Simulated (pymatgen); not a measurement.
# Na₂Cl seen with X-rays and with neutrons

Na₂Cl, tetragonal, space group P4/mmm (No. 123), a = 3.556 Å and c = 12.593 Å (computed by DFT). The two patterns below are simulations from the same structure, for Cu Kα radiation (1.5418 Å) and neutrons of 1.225 Å (without magnetic scattering). The axis Q = 4π sin θ/λ doesn’t depend on the wavelength, so lines of the same planes stand at the same place.

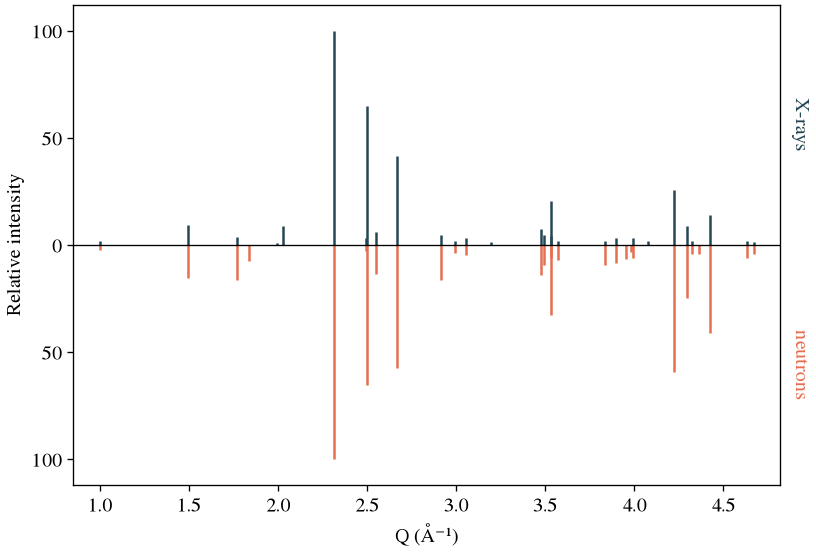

(103), at d = 2.713 Å, is the strongest line with both in the range shown. (213) goes from 26 % with X-rays to 59 % with neutrons. X-rays scatter from electrons, so Cl with 17 of them outweighs Na with 11, and the atoms' scattering falls off towards high Q. Neutrons scatter from nuclei, without such a fall-off, and with scattering lengths that have nothing to do with the number of electrons: 9.6 fm for Cl and 3.6 fm for Na. The X-ray pattern was computed with the atoms at rest, the neutron pattern with B factors of 0.4 to 0.6 Å². Both patterns are scaled to their strongest line in the range shown; lines under about 2 % are missing. The run says nothing on whether this crystal structure is the stable one.

Measured cost of the runs behind these results (pymatgen, Na2Cl), all on 1 thread of Arm Neoverse V2, shared host:

| run | wall time |
| --- | --- |
| X-ray powder pattern | 1.3 s |
| neutron powder pattern | 1.3 s |
